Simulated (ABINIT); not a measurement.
# Vibrational modes of RbCaH₃

RbCaH₃, cubic, space group Pm3̄m (No. 221). The arrows show how the atoms move in one of the vibrations at the zone centre; half a period later all arrows turn round. Modes computed with LDA in ABINIT (a plane-wave cutoff of 844 eV and 6 × 6 × 6 k-points), at the computed lattice constants.

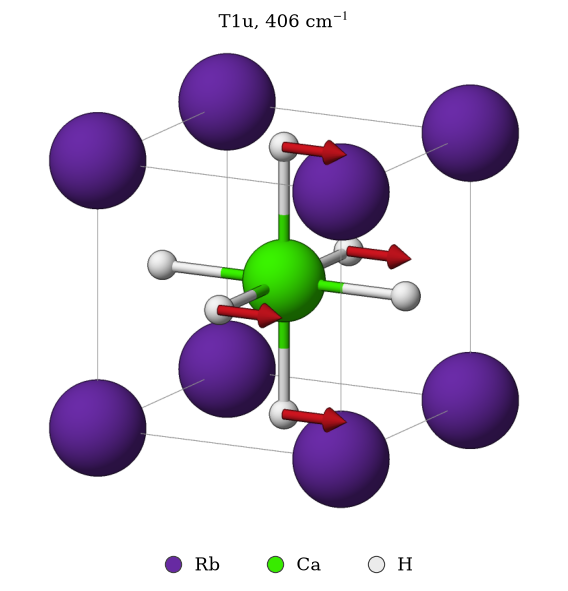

The T1u mode at 406 cm⁻¹ is threefold, so the motion can also point elsewhere; in it H has 95 % of the kinetic energy. The electric field that a polar vibration sets up near the zone centre splits off a longitudinal mode at a higher frequency, which isn't drawn here.

Cost of the run (ABINIT, zone-centre analysis, LDA, RbCaH3, 5 atoms, k-mesh 6×6×6, cutoff 31 Ha): 0.49 s of wall time on 1 thread of Arm Neoverse V2, shared host. The earlier runs whose files it reads are not counted.
